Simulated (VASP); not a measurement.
# Counting the atoms in a cell of Sn₂Pt

Sn₂Pt, cubic, space group Fm3̄m (No. 225); a = 6.477 Å. The picture shows the structure after relaxing cell and atoms with r²SCAN in VASP.

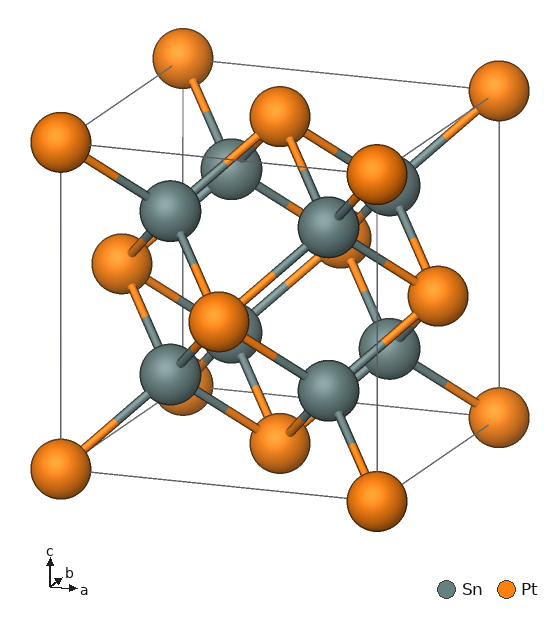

The picture shows more atoms than one cell owns: a corner is shared by eight cells, an edge by four and a face by two. That gives:

| element | place | drawn | share of each | atoms |
| --- | --- | --- | --- | --- |
| Sn | inside | 8 | 1 | 8 |
| Pt | at a corner | 8 | 1/8 | 1 |
| Pt | on a face | 6 | 1/2 | 3 |

So the cell holds 8 Sn and 4 Pt, which is four formula units of Sn₂Pt.

Its volume is 271.73 Å³ and the atoms in it weigh 1730.02 u, so the density is 1730.02 × 1.6605 / 271.73 = 10.57 g/cm³.

Run time: 6.2 min on 2 MPI ranks of AMD EPYC 7R43 (Zen 3), shared host (VASP, cell relaxation, r2SCAN, Sn2Pt, 3 atoms, k-mesh 6×6×6, cutoff 520 eV).
